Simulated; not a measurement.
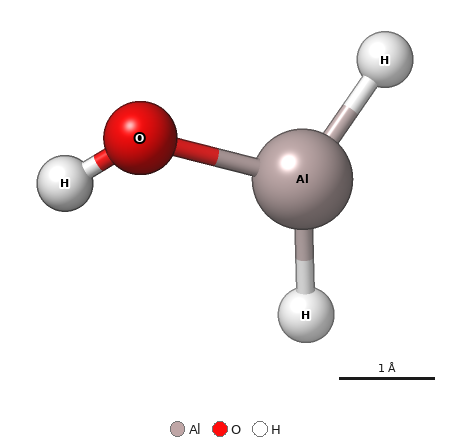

Figure 1. The starting structure (ball-and-stick view, seen at a tilt). Sticks mark near contacts.

Geometry relaxation of AlH3O

- system: AlH3O
- method: RKS PBE0-D4/def2-TZVP

Figures and captions count atoms from 1; the log counts them from 0 in places.

## What the program printed
```
Functional definition: PBE0
  name "PBE0"
  cite "Adamo & Barone, J. Chem. Phys. 110, 6158 (1999) doi:10.1063/1.478522"
  cite "Perdew, Burke & Ernzerhof, Phys. Rev. Lett. 77, 3865 (1996) doi:10.1103/PhysRevLett.77.3865"
  parent pbe
  parameter a = 0.25
  parameter kappa = 0.804
  parameter beta = 0.06672455060314922
  exchange = (1 - a)*pbe_x(kappa = kappa, mu = beta*pi^2/3) + a*exact_x
  correlation = pbe_c(beta = beta)
562 factors; their error is unknown
mean field evaluation 1: about -8683.4348 eV, gradient 5.7e1 eV
mean field evaluation 2: about -8646.5481 eV, gradient 1.3e2 eV
mean field evaluation 4: about -8688.9976 eV, gradient 1.6e0 eV
mean field evaluation 8: about -8689.0202 eV, gradient 1.6e-2 eV
mean field -8689.02022088 eV, -319.3156034879 hartree, gradient 3.4e-5 eV, S^2 0.000000; 0 other end points of the search recorded, 0 dependent functions left out
the calculation of the forces begins
reference -8689.02025010 eV, -319.3156045618 hartree; 12, 12 occupied and 74, 74 virtual orbitals, 562 factors
relax step   1: F+E_penalty+E_count = -8689.05863866 eV  Δ(F+E_penalty+E_count) = +0.000e0 eV  max|allowed force component| = 2.725e0 eV/Å  Δτ_max = 0.0000 Å  (22 SCF iters, accepted)
these checks for a lower state are left out or cut short: starts, cluster_reference, orbital_swaps, neighbouring_geometries, increment
562 factors; their error is unknown
mean field evaluation 16: about -8689.3770 eV, gradient 1.5e-1 eV
mean field -8689.39453553 eV, -319.3293592976 hartree, gradient 1.1e-5 eV, S^2 0.000000; 0 other end points of the search recorded, 0 dependent functions left out
the calculation of the forces begins
reference -8689.39456495 eV, -319.3293603786 hartree; 12, 12 occupied and 74, 74 virtual orbitals, 562 factors
relax step   2: F+E_penalty+E_count = -8689.43304499 eV  Δ(F+E_penalty+E_count) = -3.744e-1 eV  max|allowed force component| = 1.536e0 eV/Å  Δτ_max = 0.1948 Å  (26 SCF iters, accepted)
these checks for a lower state are left out or cut short: starts, cluster_reference, orbital_swaps, neighbouring_geometries, increment
562 factors; their error is unknown
mean field -8689.40301957 eV, -319.3296710801 hartree, gradient 1.8e-5 eV, S^2 0.000000; 0 other end points of the search recorded, 0 dependent functions left out
the calculation of the forces begins
reference -8689.40304875 eV, -319.3296721525 hartree; 12, 12 occupied and 74, 74 virtual orbitals, 562 factors
relax step   3: F+E_penalty+E_count = -8689.44202504 eV  Δ(F+E_penalty+E_count) = -8.980e-3 eV  max|allowed force component| = 2.441e0 eV/Å  Δτ_max = 0.1239 Å  (27 SCF iters, accepted)
these checks for a lower state are left out or cut short: starts, cluster_reference, orbital_swaps, neighbouring_geometries, increment
562 factors; their error is unknown
mean field evaluation 32: about -8689.5024 eV, gradient 3.4e-5 eV
mean field -8689.50239916 eV, -319.3333232129 hartree, gradient 9.2e-6 eV, S^2 0.000000; 0 other end points of the search recorded, 0 dependent functions left out
the calculation of the forces begins
reference -8689.50242857 eV, -319.3333242936 hartree; 12, 12 occupied and 74, 74 virtual orbitals, 562 factors
relax step   4: F+E_penalty+E_count = -8689.54142706 eV  Δ(F+E_penalty+E_count) = -9.940e-2 eV  max|allowed force component| = 2.593e-1 eV/Å  Δτ_max = 0.0370 Å  (26 SCF iters, accepted)
these checks for a lower state are left out or cut short: starts, cluster_reference, orbital_swaps, neighbouring_geometries, increment
562 factors; their error is unknown
mean field -8689.50942970 eV, -319.3335815805 hartree, gradient 9.1e-6 eV, S^2 0.000000; 0 other end points of the search recorded, 0 dependent functions left out
the calculation of the forces begins
reference -8689.50945915 eV, -319.3335826628 hartree; 12, 12 occupied and 74, 74 virtual orbitals, 562 factors
relax step   5: F+E_penalty+E_count = -8689.54833229 eV  Δ(F+E_penalty+E_count) = -6.905e-3 eV  max|allowed force component| = 1.556e-1 eV/Å  Δτ_max = 0.0347 Å  (27 SCF iters, accepted)
these checks for a lower state are left out or cut short: starts, cluster_reference, orbital_swaps, neighbouring_geometries, increment
562 factors; their error is unknown
mean field -8689.51227285 eV, -319.3336860642 hartree, gradient 8.7e-6 eV, S^2 0.000000; 0 other end points of the search recorded, 0 dependent functions left out
the calculation of the forces begins
reference -8689.51230232 eV, -319.3336871473 hartree; 12, 12 occupied and 74, 74 virtual orbitals, 562 factors
relax step   6: F+E_penalty+E_count = -8689.55120576 eV  Δ(F+E_penalty+E_count) = -2.873e-3 eV  max|allowed force component| = 1.294e-2 eV/Å  Δτ_max = 0.0323 Å  (26 SCF iters, accepted)
these checks for a lower state are left out or cut short: starts, cluster_reference, orbital_swaps, neighbouring_geometries, increment
562 factors; their error is unknown
mean field -8689.51230837 eV, -319.3336873695 hartree, gradient 8.8e-6 eV, S^2 0.000000; 0 other end points of the search recorded, 0 dependent functions left out
the calculation of the forces begins
reference -8689.51233783 eV, -319.3336884524 hartree; 12, 12 occupied and 74, 74 virtual orbitals, 562 factors
relax step   7: F+E_penalty+E_count = -8689.55124429 eV  Δ(F+E_penalty+E_count) = -3.853e-5 eV  max|allowed force component| = 1.539e-3 eV/Å  Δτ_max = 0.0028 Å  (29 SCF iters, accepted)
562 factors; their error is unknown
mean field evaluation 64: about -8689.4948 eV, gradient 4.1e-2 eV
```

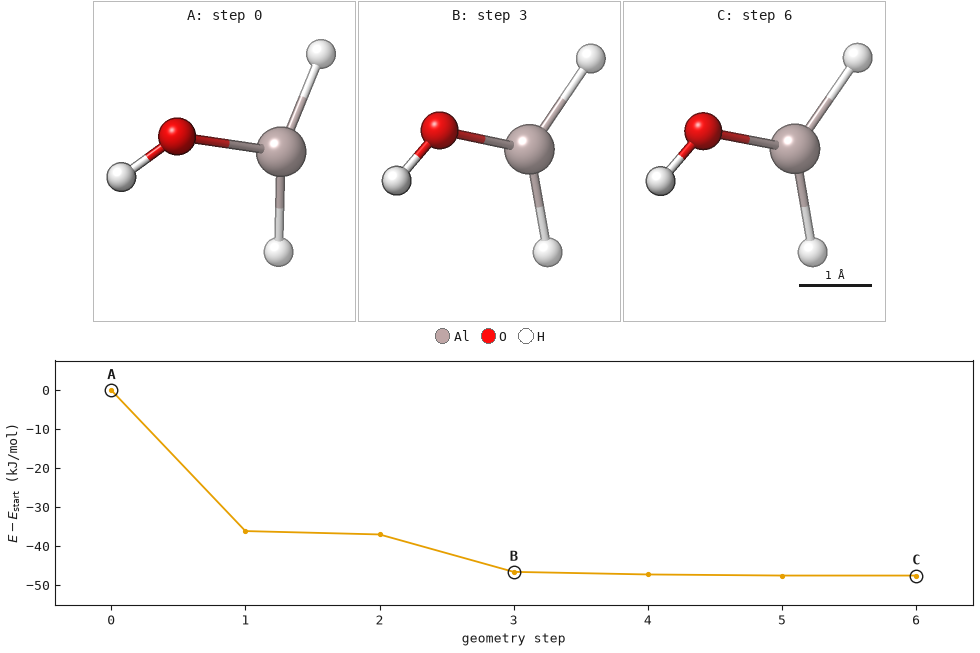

Figure 2. Frames of the relaxation (ball-and-stick view, seen at a tilt) above the curves, on which the letters mark them (the first geometry is step 0 here and step 1 in the log).

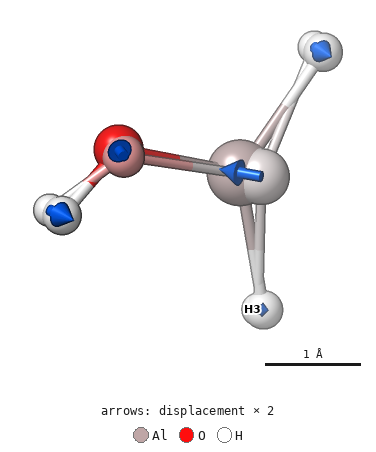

Figure 3. Start (faint) and end (solid) with the displacements as blue arrows, magnified 2 times (ball-and-stick view, seen at a tilt). The two geometries are laid on each other by the best rigid fit. Al1 moves most after the best rigid fit: 0.25 Å. By element the largest moves are Al 0.25 Å, H 0.19 Å, O 0.18 Å. Among the contacts that change: Al1–O2 1.853 → 1.696 Å, Al1–H3 1.576 → 1.585 Å, O2–H5 0.962 → 0.956 Å, Al1–H4 1.572 → 1.577 Å. Among the angles that change: O2–Al1–H3 111.6° → 119.7°, H3–Al1–H4 127.9° → 124.4°, O2–Al1–H4 113.1° → 116.0°. The energy falls by 47.5 kJ/mol in 6 geometry steps. The largest force component goes from 2.7 to 0.0015 eV/Å. (Atoms are counted from 1 in the order of the input.)

```
mean field -8689.51230837 eV, -319.3336873695 hartree, gradient 4.4e-5 eV, S^2 0.000000; 1 other end points of the search recorded, 0 dependent functions left out
the calculation of the forces begins
reference -8689.51233783 eV, -319.3336884524 hartree; 12, 12 occupied and 74, 74 virtual orbitals, 562 factors
Total energy: -8689.55127376 eV, -319.3351193213 hartree
Atom 0 at    -1.233241    -0.501423    -0.188964 Å, force     0.001159    -0.000877     0.000860 eV/Å
Atom 1 at     0.327083    -1.066828     0.159268 Å, force     0.000702    -0.000310    -0.000223 eV/Å
Atom 2 at    -1.650219    -0.226553    -1.693231 Å, force    -0.000200     0.000133     0.000557 eV/Å
Atom 3 at    -2.182280    -0.285170     1.051818 Å, force    -0.000123     0.000363    -0.001300 eV/Å
Atom 4 at     0.986873    -1.234383    -0.511534 Å, force    -0.001539     0.000690     0.000106 eV/Å
Dipole moment:     0.078792    -0.004923    -0.251716 e Å
```

## Trajectory as extended XYZ (Å, eV, eV/Å), 7 frames, from step=1 to step=7
```
5
Properties=species:S:1:pos:R:3:forces:R:3 step=1 energy=-8689.05864
Al   -1.2657   -0.2530   -0.1691    2.7252  -2.2915   0.1108
O     0.4340   -0.9250    0.1392   -2.2398   0.9689  -0.1294
H    -1.6316   -0.2845   -1.7014   -0.1736   0.4426  -0.0606
H    -2.2309   -0.4313    1.0586   -0.0112   0.4930   0.0986
H     0.9424   -1.4205   -0.5100   -0.3006   0.3870  -0.0193
5
Properties=species:S:1:pos:R:3:forces:R:3 step=2 energy=-8689.43304
Al   -1.2560   -0.4460   -0.1940    1.5365  -0.6354   0.3577
O     0.4125   -0.9543    0.1696   -1.4858   0.2379  -0.5050
H    -1.6555   -0.2194   -1.7251   -0.0024   0.0025   0.2306
H    -2.2189   -0.3415    1.0787    0.1846   0.0905  -0.2801
H     0.9662   -1.3532   -0.5118   -0.2329   0.3044   0.1968
5
Properties=species:S:1:pos:R:3:forces:R:3 step=3 energy=-8689.44203
Al   -1.2523   -0.4876   -0.2076    1.0453  -0.3606   0.1049
O     0.3266   -1.0431    0.1601   -2.4413   0.7674   1.9548
H    -1.6391   -0.2291   -1.6838   -0.1763   0.0992  -0.4835
H    -2.1231   -0.3153    1.0326   -0.5502   0.1457   0.5656
H     0.9361   -1.2393   -0.4840    2.1226  -0.6517  -2.1419
5
Properties=species:S:1:pos:R:3:forces:R:3 step=4 energy=-8689.54143
Al   -1.2395   -0.5130   -0.2007    0.0169   0.0876   0.0426
O     0.3156   -1.0535    0.1736    0.2593  -0.1238  -0.1067
H    -1.6423   -0.2232   -1.6908   -0.0605   0.0010  -0.1914
H    -2.1481   -0.2934    1.0438   -0.2483   0.0386   0.1947
H     0.9626   -1.2312   -0.5085    0.0325  -0.0035   0.0608
5
Properties=species:S:1:pos:R:3:forces:R:3 step=5 energy=-8689.54833
Al   -1.2336   -0.4967   -0.1923    0.1259  -0.0326   0.0955
O     0.3397   -1.0372    0.1719   -0.0985  -0.0206  -0.1556
H    -1.6446   -0.2250   -1.6996   -0.0007  -0.0142   0.0169
H    -2.1805   -0.2990    1.0552   -0.0073   0.0176  -0.0378
H     0.9671   -1.2565   -0.5179   -0.0194   0.0498   0.0810
5
Properties=species:S:1:pos:R:3:forces:R:3 step=6 energy=-8689.55121
Al   -1.2316   -0.5015   -0.1889   -0.0129   0.0041  -0.0044
O     0.3290   -1.0654    0.1605   -0.0007  -0.0025  -0.0068
H    -1.6527   -0.2257   -1.6922    0.0099  -0.0038   0.0021
H    -2.1832   -0.2856    1.0496    0.0014   0.0003   0.0073
H     0.9867   -1.2362   -0.5116    0.0023   0.0019   0.0019
5
Properties=species:S:1:pos:R:3:forces:R:3 step=7 energy=-8689.55124
Al   -1.2332   -0.5014   -0.1890    0.0012  -0.0009   0.0009
O     0.3271   -1.0668    0.1593    0.0007  -0.0003  -0.0002
H    -1.6502   -0.2266   -1.6932   -0.0002   0.0001   0.0006
H    -2.1823   -0.2852    1.0518   -0.0001   0.0004  -0.0013
H     0.9869   -1.2344   -0.5115   -0.0015   0.0007   0.0001
```

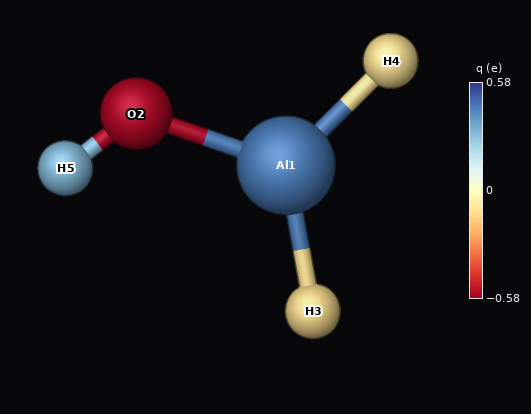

Figure 4. Mulliken charges, as the colour of each atom (ball-and-stick view, seen on its broad side; atoms are numbered from 1 in the order of the input; Mulliken charges depend strongly on the basis). By element: Al +0.45, O −0.55 and H −0.11 to +0.32 e.

The run was set up as follows.

## Input
```yaml
crystal:
  periodic: [false, false, false]
  atoms:
    - {symbol: Al, position_ang: [-1.265658, -0.253033, -0.169086]}
    - {symbol: O, position_ang: [0.434002, -0.924951, 0.139152]}
    - {symbol: H, position_ang: [-1.631620, -0.284516, -1.701373]}
    - {symbol: H, position_ang: [-2.230944, -0.431323, 1.058618]}
    - {symbol: H, position_ang: [0.942436, -1.420534, -0.509954]}
basis:
  gaussian: {orbitals: def2-TZVP}
hamiltonian: {xc: pbe0, dispersion: d4}
relax: {f_tol: 0.005, max_steps: 200}
```

Command:
```bash
dft run in.yaml --threads 4 --pin off --events-out ev --progress --plain --max-ram 9574MiB
```

## Key numbers

- outcome: converged
- total energy: −8689.5513 eV
- mean-field energy: −8689.5123 eV
- dispersion energy: −0.0389 eV
- SCF solution under orbital rotations: stable
- largest force (length of the vector) at the end: 0.002 eV/Å
- dipole moment: 1.27 D
- hardware: 4 threads of Intel Xeon @ 2.90GHz, 54 GiB of memory available, shared host
- wall time: 3.9 s (CPU time 12 s)
- peak memory: 0.47 GiB
